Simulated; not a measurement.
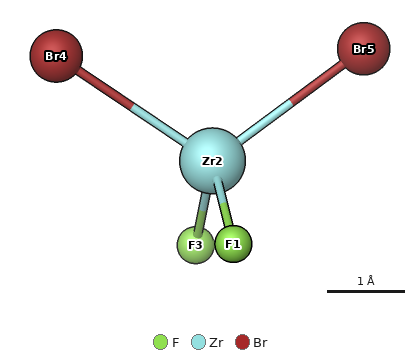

Fig. 1: The structure (ball-and-stick view, seen at a tilt; atoms are numbered from 1 in the order of the input). Sticks mark near contacts. Bond lengths as drawn: Br–Zr 2.48 Å and F–Zr 1.88 Å.

## Single-point calculation, with input and output: ZrBr₂F₂

System: ZrBr₂F₂, SMILES [F][Zr]([F])([Br])[Br].
Method: RKS PBE-D4/def2-TZVPP.

The geometry comes from this level: PBE0-D4/def2-TZVP. Figures and captions count atoms from 1; the log counts them from 0 in places.

Input
```yaml
crystal:
  periodic: [false, false, false]
  atoms:
    - {symbol: F, position_ang: [0.180769, -0.617213, 1.846919]}
    - {symbol: Zr, position_ang: [0.090097, -0.103934, 0.041026]}
    - {symbol: F, position_ang: [1.353961, -1.099256, -0.931035]}
    - {symbol: Br, position_ang: [-2.186306, -0.570647, -0.839359]}
    - {symbol: Br, position_ang: [0.611479, 2.317449, -0.158951]}
basis:
  gaussian: {orbitals: def2-TZVPP}
hamiltonian: {xc: pbe, dispersion: d4}
output: {forces: true, orbitals: {seedname: orbitals}}
```

Hardware: 4 threads of Intel Xeon @ 2.50GHz, 180 GiB of memory available, shared host.

Run as:
```bash
dft run in.yaml --threads 4 --pin off --events-out ev --progress --plain --max-ram 10444MiB
```

What the program printed
```
Functional definition: PBE
  name "PBE"
  cite "Perdew, Burke & Ernzerhof, Phys. Rev. Lett. 77, 3865 (1996) doi:10.1103/PhysRevLett.77.3865"
  parent pbe
  parameter kappa = 0.804
  parameter beta = 0.06672455060314922
  exchange = pbe_x(kappa = kappa, mu = beta*pi^2/3)
  correlation = pbe_c(beta = beta)
1376 factors; their error is unknown
mean field evaluation 1: about -146788.3404 eV, gradient 5.7e1 eV
mean field evaluation 2: about -146727.2525 eV, gradient 2.1e2 eV
mean field evaluation 4: about -146791.8374 eV, gradient 2.0e1 eV
mean field evaluation 8: about -146792.9422 eV, gradient 9.4e-2 eV
mean field evaluation 16: about -146792.8956 eV, gradient 5.7e-5 eV
mean field -146792.89561472 eV, -5394.5394140426 hartree, gradient 2.7e-5 eV, S^2 0.000000; 0 other end points of the search recorded, 0 dependent functions left out
the calculation of the forces begins
reference -146792.89567843 eV, -5394.5394163841 hartree; 50, 50 occupied and 164, 164 virtual orbitals, 1376 factors
Total energy: -146793.05394038 eV, -5394.5452324032 hartree
Atom 0 at     0.180769    -0.617213     1.846919 Å, force     0.020776    -0.114459     0.400365 eV/Å
Atom 1 at     0.090097    -0.103934     0.041026 Å, force    -0.149056     0.166099    -0.091772 eV/Å
Atom 2 at     1.353961    -1.099256    -0.931035 Å, force     0.280592    -0.221213    -0.214843 eV/Å
Atom 3 at    -2.186306    -0.570647    -0.839359 Å, force    -0.197921    -0.040896    -0.076490 eV/Å
Atom 4 at     0.611479     2.317449    -0.158951 Å, force     0.045610     0.210469    -0.017260 eV/Å
Dipole moment:    -0.000174     0.000183    -0.000105 e Å
```

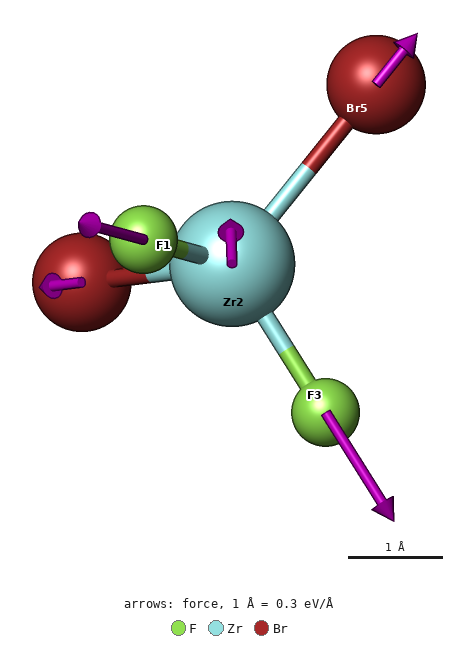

Fig. 2: Forces on the atoms as pink arrows (ball-and-stick view, seen at a tilt; atoms are numbered from 1 in the order of the input). The largest act on F1, F3 (0.42 eV/Å); Zr2 (0.24 eV/Å); Br4, Br5 (0.22 eV/Å). The geometry is not a stationary point of this energy.

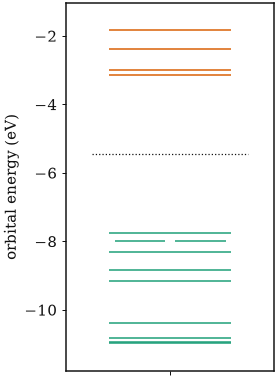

Fig. 3: Orbital energies near the frontier; the dotted line parts filled from empty levels, and levels within 0.02 eV of each other stand side by side. Highest filled −7.76 eV, lowest empty −3.13 eV, 4.63 eV apart.

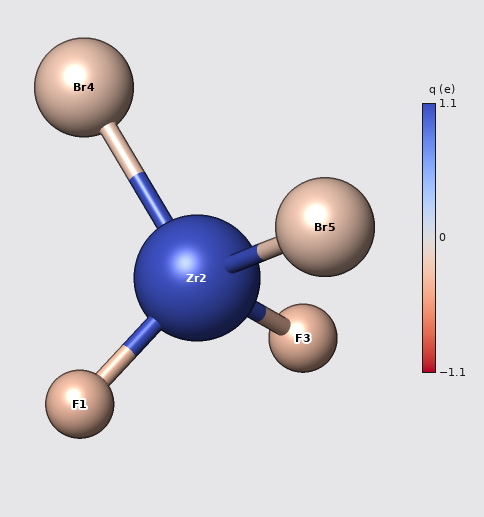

Fig. 4: Mulliken charges, as the colour of each atom (ball-and-stick view, seen at a tilt; atoms are numbered from 1 in the order of the input). By element: F −0.31, Zr +1.07 and Br −0.23 e.

Summary

```tsv
quantity	value
outcome	converged
total energy	−146793.0539 eV
mean-field energy	−146792.8957 eV
dispersion energy	−0.1583 eV
SCF solution under orbital rotations	stable
HOMO	−7.76 eV
LUMO	−3.13 eV
largest force (length of the vector)	0.417 eV/Å
dipole moment	0.00 D
wall time	12 s (CPU time 19 s)
peak memory	0.31 GiB
```
